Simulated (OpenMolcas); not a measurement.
Run report: Co²⁺, multiconfigurational calculation

Co²⁺, among 5 point charges of −1.6 e at 1.72 Å, square pyramid (C4v), axial distortion 1.13, whose field is part of the energies. Computed at this level: state-averaged CASSCF, active space 7 electrons in the shell 3d, basis ANO-RCC-VDZP, DKH2 scalar Hamiltonian, spin-orbit coupling by RASSI with atomic mean-field integrals (OpenMolcas).

## The input
```
&GATEWAY
Coord
1

Co 0.0 0.0 0.0
Basis=ANO-RCC-VDZP
Group=NoSym
NoMove
AngMom=0.0 0.0 0.0
AMFI
XField
5 Angstrom 0
1.720000 0.000000 0.000000 -1.600000
0.000000 1.720000 0.000000 -1.600000
-1.720000 0.000000 0.000000 -1.600000
0.000000 -1.720000 0.000000 -1.600000
0.000000 0.000000 1.943600 -1.600000
&SEWARD
&RASSCF
FileOrb=start.orb
Symmetry=1
Spin=4
nActEl=7 0 0
Inactive=9
Ras2=5
CIRoot=10 10 1
SDav=10
CIMx=300
Iter=120 100
PrWF=0.3
OrbListing=Nothing
MaxOrb=0
SupSym
1
10 10 11 12 13 14 23 24 25 26 27
>>> COPY $Project.JobIph JOB001
&RASSCF
FileOrb=start.orb
Symmetry=1
Spin=2
nActEl=7 0 0
Inactive=9
Ras2=5
CIRoot=40 40 1
SDav=40
CIMx=300
Iter=120 100
PrWF=0.3
OrbListing=Nothing
MaxOrb=0
SupSym
1
10 10 11 12 13 14 23 24 25 26 27
>>> COPY $Project.JobIph JOB002
&RASSI
NrOfJobIphs=2 10 40
1 2 3 4 5 6 7 8 9 10
1 2 3 4 5 6 7 8 9 10 11 12 13 14 15 16 17 18 19 20 21 22 23 24 25 26 27
28 29 30 31 32 33 34 35 36 37 38 39 40
IphNames
JOB001
JOB002
EJob
SpinOrbit
DIPRint=1.0
SOCoupling=1000.0
Subsets=2
Property=9
'ANGMOM' 1 'ANGMOM' 2 'ANGMOM' 3 'MLTPL  1' 1 'MLTPL  1' 2 'MLTPL  1' 3
'AMFI' 1 'AMFI' 2 'AMFI' 3
SOProperty=3
'ANGMOM' 1 'ANGMOM' 2 'ANGMOM' 3
```

The file start.orb holds starting orbitals from an earlier step. A driver script formed the levels outside the program, from RASSI's spin-orbit matrix and the active-space energies, averaged over the components of each term or state.

Run as:
```bash
OMP_NUM_THREADS=1 MOLCAS_MEM=1689 MOLCAS_PROJECT=a pymolcas a.inp > a.log  # once for each step of the input, in one work folder
```

## Log (extracts)
```
--- SEWARD ---
Basis set label: CO.ANO-RCC...5S4P2D1F.

      Electronic valence basis set:
      ------------------
      Associated Effective Charge  27.000000 au
      Associated Actual Charge     27.000000 au
      Nuclear Model: Point charge

      Shell  nPrim  nBasis  Cartesian Spherical Contaminant
         s      21       5        X
         p      15       4        X
         d      10       2                 X
         f       6       1                 X
                  Relativistic Douglas-Kroll-Hess integrals:
                    - DKH order of Hamiltonian: 2
                    - DKH order of Properties : 0
                  Atomic mean-field integrals
--- RASSCF ---
Wave function specifications:
      -----------------------------

      Number of closed shell electrons          18
      Number of electrons in active shells       7
      Max number of holes in RAS1 space          0
      Max nr of electrons in RAS3 space          0
      Number of inactive orbitals                9
      Number of active orbitals                  5
      Number of secondary orbitals              20
      Spin quantum number                      1.5
      State symmetry                             1
Orbital specifications:
      -----------------------

      Symmetry species                           1
                                                 a
      Frozen orbitals                            0
      Inactive orbitals                          9
      Active orbitals                            5
      RAS1 orbitals                              0
      RAS2 orbitals                              5
      RAS3 orbitals                              0
      Secondary orbitals                        20
      Deleted orbitals                           0
      Number of basis functions                 34
      Number of CSFs                            10
      Number of root(s) required                10
      Iter CI   SX   CI       RASSCF       Energy    max ROT     max BLB   max BLB  Level Ln srch  Step   QN
          iter iter root      energy       change     param      element    value   shift minimum  type update
 Nr of preliminary CI iterations:   1
      Total energies have been shifted. Add                -1000.00 au
        1   1    7    0  -395.75422290    0.00E+00  -1.13E-01*  14  27 1  2.93E-01*  0.00   0.00    SX    NO
        2   1    7    0  -395.77493118   -2.07E-02* -7.78E-02    9  22 1  2.25E-01*  0.00   0.00    SX    NO
        3   1    7    0  -395.77689375   -1.96E-03*  6.82E-02    7  20 1 -1.96E-01*  0.00   0.00    SX    NO
        4   1    7    0  -395.78316670   -6.27E-03* -6.59E-02    9  22 1  1.85E-01*  0.00   0.00    SX    NO
        5   1    7    0  -395.78373276   -5.66E-04* -2.85E-02    7  20 1 -1.77E-01*  0.00   0.51    LS   YES
        6   1    6    0  -395.81071460   -2.70E-02* -4.62E-03    8  21 1 -1.90E-02*  0.00   1.14    QN   YES
        7   1    5    0  -395.81114246   -4.28E-04*  3.72E-04    9  22 1  1.66E-03*  0.00   0.93    QN   YES
        8   1    4    0  -395.81114492   -2.46E-06* -3.03E-05   14  27 1  7.37E-05   0.00   1.00    QN   YES
        9   1    3    0  -395.81114493   -6.13E-09  -8.73E-06   14  27 1  1.68E-05   0.00   1.30    QN   YES
      Convergence after  9 iterations
       10   1    3    0  -395.81114493   -3.62E-10  -8.73E-06    9  22 1 -9.13E-07   0.00   1.30    QN   YES
      Natural orbitals and occupation numbers for root  1
      sym 1:   1.044424   1.955576   1.000000   1.955576   1.044424
      Natural orbitals and occupation numbers for root  2
      sym 1:   1.000000   1.742866   1.742866   1.257134   1.257134
      Natural orbitals and occupation numbers for root  3
      sym 1:   1.000000   1.742866   1.257134   1.742866   1.257134
::    RASSCF root number  1 Total energy:  -1395.86934582
::    RASSCF root number  2 Total energy:  -1395.85491007
::    RASSCF root number  3 Total energy:  -1395.85491007
::    RASSCF root number  4 Total energy:  -1395.83733869
::    RASSCF root number  5 Total energy:  -1395.82907183
::    RASSCF root number  6 Total energy:  -1395.82907183
::    RASSCF root number  7 Total energy:  -1395.80318130
::    RASSCF root number  8 Total energy:  -1395.76323591
::    RASSCF root number  9 Total energy:  -1395.76323591
::    RASSCF root number 10 Total energy:  -1395.70714786
--- RASSCF ---
Wave function specifications:
      -----------------------------

      Number of closed shell electrons          18
      Number of electrons in active shells       7
      Max number of holes in RAS1 space          0
      Max nr of electrons in RAS3 space          0
      Number of inactive orbitals                9
      Number of active orbitals                  5
      Number of secondary orbitals              20
      Spin quantum number                      0.5
      State symmetry                             1
Orbital specifications:
      -----------------------

      Symmetry species                           1
                                                 a
      Frozen orbitals                            0
      Inactive orbitals                          9
      Active orbitals                            5
      RAS1 orbitals                              0
      RAS2 orbitals                              5
      RAS3 orbitals                              0
      Secondary orbitals                        20
      Deleted orbitals                           0
      Number of basis functions                 34
      Number of CSFs                            40
      Number of root(s) required                40
      Iter CI   SX   CI       RASSCF       Energy    max ROT     max BLB   max BLB  Level Ln srch  Step   QN
          iter iter root      energy       change     param      element    value   shift minimum  type update
 Nr of preliminary CI iterations:   1
      Total energies have been shifted. Add                -1000.00 au
        1   1    4    0  -395.69023631    0.00E+00   6.92E-03   13  26 1 -1.46E-02*  0.00   0.00    SX    NO
        2   1    6    0  -395.69036737   -1.31E-04* -5.75E-03    7  22 1 -1.86E-02*  0.00   0.00    SX    NO
        3   1    6    0  -395.69036843   -1.06E-06* -5.98E-03    7  22 1  1.59E-02*  0.00   0.00    SX    NO
        4   1    6    0  -395.69036274    5.69E-06*  6.01E-03    7  22 1 -1.65E-02*  0.00   0.00    SX    NO
        5   1    6    0  -395.69036021    2.52E-06* -4.16E-03    7  22 1  1.65E-02*  0.00   0.50    SX   YES
        6   1    6    0  -395.69056594   -2.06E-04* -1.14E-03    7  22 1 -6.29E-03*  0.00   0.72    QN   YES
        7   1    4    0  -395.69060103   -3.51E-05* -1.14E-05    8  20 1 -4.76E-05   0.00   1.01    QN   YES
        8   1    2    0  -395.69060104   -2.91E-09  -1.39E-07    7  22 1  1.43E-06   0.00   1.00    QN   YES
      Convergence after  8 iterations
        9   1    2    0  -395.69060104   -2.50E-12  -1.39E-07    9  21 1  2.22E-07   0.00   1.00    QN   YES
      Natural orbitals and occupation numbers for root  1
      sym 1:   1.917706   1.947931   1.024055   1.947931   0.162378
      Natural orbitals and occupation numbers for root  2
      sym 1:   1.056131   1.922858   1.077138   1.922858   1.021015
      Natural orbitals and occupation numbers for root  3
      sym 1:   1.957987   1.827607   1.784967   1.139559   0.289880
::    RASSCF root number  1 Total energy:  -1395.79674289
::    RASSCF root number  2 Total energy:  -1395.77967908
::    RASSCF root number  3 Total energy:  -1395.77772373
::    RASSCF root number  4 Total energy:  -1395.77772373
::    RASSCF root number  5 Total energy:  -1395.76604426
::    RASSCF root number  6 Total energy:  -1395.76341771
::    RASSCF root number  7 Total energy:  -1395.76055490
::    RASSCF root number  8 Total energy:  -1395.76055490
::    RASSCF root number  9 Total energy:  -1395.75136464
::    RASSCF root number 10 Total energy:  -1395.75136464
::    RASSCF root number 11 Total energy:  -1395.75036841
::    RASSCF root number 12 Total energy:  -1395.74777264
::    RASSCF root number 13 Total energy:  -1395.73474172
::    RASSCF root number 14 Total energy:  -1395.73474172
::    RASSCF root number 15 Total energy:  -1395.73002580
::    RASSCF root number 16 Total energy:  -1395.72715912
::    RASSCF root number 17 Total energy:  -1395.72489148
::    RASSCF root number 18 Total energy:  -1395.72074929
::    RASSCF root number 19 Total energy:  -1395.72074929
::    RASSCF root number 20 Total energy:  -1395.71395089
::    RASSCF root number 21 Total energy:  -1395.70771344
::    RASSCF root number 22 Total energy:  -1395.70612427
::    RASSCF root number 23 Total energy:  -1395.70612427
::    RASSCF root number 24 Total energy:  -1395.70578196
::    RASSCF root number 25 Total energy:  -1395.70343433
::    RASSCF root number 26 Total energy:  -1395.70192164
::    RASSCF root number 27 Total energy:  -1395.70192164
::    RASSCF root number 28 Total energy:  -1395.69423184
::    RASSCF root number 29 Total energy:  -1395.64769604
::    RASSCF root number 30 Total energy:  -1395.64769604
--- RASSI ---
SPIN-FREE ENERGIES:
  (Shifted by EMIN (a.u.) =      -1395.8693458222)

 SF State       Relative EMIN(au)   Rel lowest level(eV)    D:o, cm**(-1)      L_eff

     1             0.0000000000        0.0000000000              0.0000         2.9
     2             0.0144357521        0.3928168249           3168.2814         3.0
     3             0.0144357521        0.3928168249           3168.2814         3.0
     4             0.0320071366        0.8709585580           7024.7545         3.0
     5             0.0402739890        1.0959110704           8839.1189         2.9
     6             0.0402739890        1.0959110704           8839.1189         2.9
     7             0.0661645179        1.8004282537          14521.4332         3.0
    11             0.0726029335        1.9756264659          15934.5021         4.0
    12             0.0896667440        2.4399564035          19679.5756         4.3
    13             0.0916220942        2.4931641927          20108.7253         4.0
    14             0.0916220942        2.4931641927          20108.7253         4.0
    15             0.1033015637        2.8109787484          22672.0726         3.9
    16             0.1059281126        2.8824507859          23248.5335         3.8
     8             0.1061099078        2.8873976844          23288.4329         1.3
     9             0.1061099078        2.8873976844          23288.4329         1.3
    17             0.1087909249        2.9603518779          23876.8481         4.4
    18             0.1087909249        2.9603518779          23876.8481         4.4
    19             0.1179811861        3.2104316241          25893.8773         4.0
    20             0.1179811861        3.2104316241          25893.8773         4.0
    21             0.1189774094        3.2375402415          26112.5231         4.0
    22             0.1215731815        3.3081747998          26682.2292         2.1
    23             0.1346041070        3.6627643470          29542.1868         3.4
    24             0.1346041070        3.6627643470          29542.1868         3.4
    25             0.1393200249        3.7910910093          30577.2111         4.7
    26             0.1421866979        3.8690971556          31206.3731         4.0
    27             0.1444543393        3.9308028228          31704.0629         4.5
    28             0.1485965283        4.0435175260          32613.1683         4.5
    29             0.1485965283        4.0435175260          32613.1683         4.5
    30             0.1553949351        4.2285116002          34105.2461         2.9
    31             0.1616323797        4.3982411130          35474.2069         4.5
    10             0.1621979596        4.4136313266          35598.3374         1.2
    32             0.1632215502        4.4414846473          35822.9896         3.9
    33             0.1632215502        4.4414846473          35822.9896         3.9
    34             0.1635638640        4.4507994782          35898.1187         3.5
    35             0.1659114878        4.5146815759          36413.3626         2.9
    36             0.1674241812        4.5558440619          36745.3605         3.1
    37             0.1674241812        4.5558440619          36745.3605         3.1
    38             0.1751139823        4.7650942091          38433.0767         4.4
    39             0.2216497848        6.0313979054          48646.5048         3.0
    40             0.2216497848        6.0313979054          48646.5048         3.0
Eigenvalues of complex Hamiltonian:
   -----------------------------------
  (Shifted by EMIN (a.u.) =      -1395.8693458222)

 SO State       Relative EMIN(au)   Rel lowest level(eV)    D:o, cm**(-1)     J-value

     1            -0.0009205541        0.0000000000              0.0000         3.8
     2            -0.0009205541        0.0000000000              0.0000         3.8
     3            -0.0004306774        0.0133302246            107.5155         3.4
     4            -0.0004306774        0.0133302246            107.5155         3.4
     5             0.0135302305        0.3932258834           3171.5806         3.1
     6             0.0135302305        0.3932258834           3171.5806         3.1
     7             0.0142594628        0.4130693040           3331.6286         3.0
     8             0.0142594628        0.4130693040           3331.6286         3.0
     9             0.0143760581        0.4162420236           3357.2183         3.1
    10             0.0143760581        0.4162420236           3357.2183         3.1
    11             0.0149844817        0.4327980727           3490.7519         2.5
    12             0.0149844817        0.4327980727           3490.7519         2.5
    13             0.0317814469        0.8898667803           7177.2596         2.5
    14             0.0317814469        0.8898667803           7177.2596         2.5
    15             0.0322332206        0.9021601692           7276.4125         2.7
    16             0.0322332206        0.9021601692           7276.4125         2.7
    17             0.0375670437        1.0473008908           8447.0514         2.0
    18             0.0375670437        1.0473008908           8447.0514         2.0
    19             0.0392160077        1.0921714879           8808.9571         2.3
    20             0.0392160077        1.0921714879           8808.9571         2.3
    21             0.0409501152        1.1393589543           9189.5497         2.3
    22             0.0409501152        1.1393589543           9189.5497         2.3
    23             0.0428396058        1.1907746134           9604.2450         1.9
    24             0.0428396058        1.1907746134           9604.2450         1.9
    25             0.0662698929        1.8283452053          14746.5986         2.7
    26             0.0662698929        1.8283452053          14746.5986         2.7
    27             0.0662922938        1.8289547663          14751.5150         2.5
    28             0.0662922938        1.8289547663          14751.5150         2.5
    29             0.0722843722        1.9920075256          16066.6242         2.8
    30             0.0722843722        1.9920075256          16066.6242         2.8
    31             0.0892700636        2.4542117344          19794.5526         2.4
    32             0.0892700636        2.4542117344          19794.5526         2.4
    33             0.0903395770        2.4833146770          20029.2836         2.9
    34             0.0903395770        2.4833146770          20029.2836         2.9
    35             0.0930189300        2.5562235863          20617.3336         2.7
    36             0.0930189300        2.5562235863          20617.3336         2.7
    37             0.1031042365        2.8306587562          22830.8026         3.3
    38             0.1031042365        2.8306587562          22830.8026         3.3
    39             0.1047238522        2.8747307457          23186.2671         2.3
    40             0.1047238522        2.8747307457          23186.2671         2.3
    41             0.1054469575        2.8944074425          23344.9704         2.0
Weights of the five most important spin-orbit-free states for each spin-orbit state.

 SO State  Total energy (au)           Spin-free states, spin, and weights
 -------------------------------------------------------------------------------------------------------
    1        -0.000921       1 1.5  0.9551    3 1.5  0.0211    2 1.5  0.0211   11 0.5  0.0008    6 1.5  0.0005
    2        -0.000921       1 1.5  0.9551    2 1.5  0.0211    3 1.5  0.0211   11 0.5  0.0008    6 1.5  0.0005
    3        -0.000431       1 1.5  0.9762    3 1.5  0.0112    2 1.5  0.0112    5 1.5  0.0003    6 1.5  0.0003
    4        -0.000431       1 1.5  0.9762    2 1.5  0.0112    3 1.5  0.0112    5 1.5  0.0003    6 1.5  0.0003
    5         0.013530       3 1.5  0.4871    2 1.5  0.4871    4 1.5  0.0184    1 1.5  0.0025    5 1.5  0.0017
    6         0.013530       2 1.5  0.4871    3 1.5  0.4871    4 1.5  0.0184    1 1.5  0.0025    6 1.5  0.0017
    7         0.014259       3 1.5  0.4853    2 1.5  0.4853    1 1.5  0.0201    4 1.5  0.0063    7 1.5  0.0006
    8         0.014259       3 1.5  0.4853    2 1.5  0.4853    1 1.5  0.0201    4 1.5  0.0063    7 1.5  0.0006
    9         0.014376       2 1.5  0.4927    3 1.5  0.4927    4 1.5  0.0077    1 1.5  0.0033    5 1.5  0.0013
   10         0.014376       3 1.5  0.4927    2 1.5  0.4927    4 1.5  0.0077    1 1.5  0.0033    6 1.5  0.0013
   11         0.014984       2 1.5  0.4749    3 1.5  0.4749    1 1.5  0.0376    4 1.5  0.0037    6 1.5  0.0033
   12         0.014984       3 1.5  0.4749    2 1.5  0.4749    1 1.5  0.0376    4 1.5  0.0037    6 1.5  0.0033
```

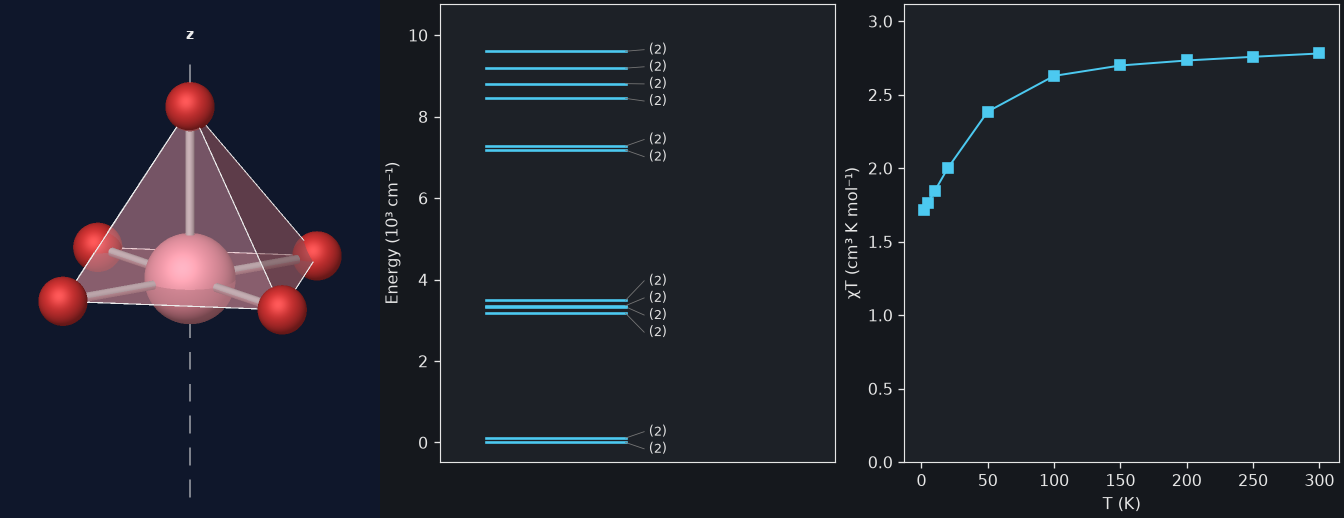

**Figure 1.** Co²⁺ (3d⁷) among 5 point charges of −1.6 e at 1.72 Å, arranged as: square pyramid (C4v), axial distortion 1.13, with its levels and susceptibility. Labels give the representation in O, Td, D4 or D3 as the site allows (double group for half-integer spin) where it could be assigned and, in brackets, the degeneracy; spin-free states, where drawn, share the zero of the spin-orbit levels. Powder susceptibility by Van Vleck's formula. The ground level is a Kramers doublet, 100 % from states of spin multiplicity 4. Its principal g values are 1.98, 5.00 and 5.00, easy-plane. The next level lies at 108 cm⁻¹. χT is 1.72 cm³ K mol⁻¹ at 2 K and 2.78 at 300 K, an effective moment of 4.72 μB.

## Results in brief

- outcome: converged
- energy of the lowest spin-free term: −1395.86935 hartree
- energy of the lowest spin-orbit level: −1395.87027 hartree
- largest spread among components of a term: 0.0 cm⁻¹
- hardware: 1 thread of Intel Xeon Gold (Sapphire Rapids), 64 GiB of memory available, shared host
- wall time: 8.7 s

## Remarks

Without dynamic correlation the splittings between terms come out too large, often by 20 to 50 %. Limits: point charges lack covalency, field too small at true ligand charges; small active space favours high spin, ground spin may be wrong.
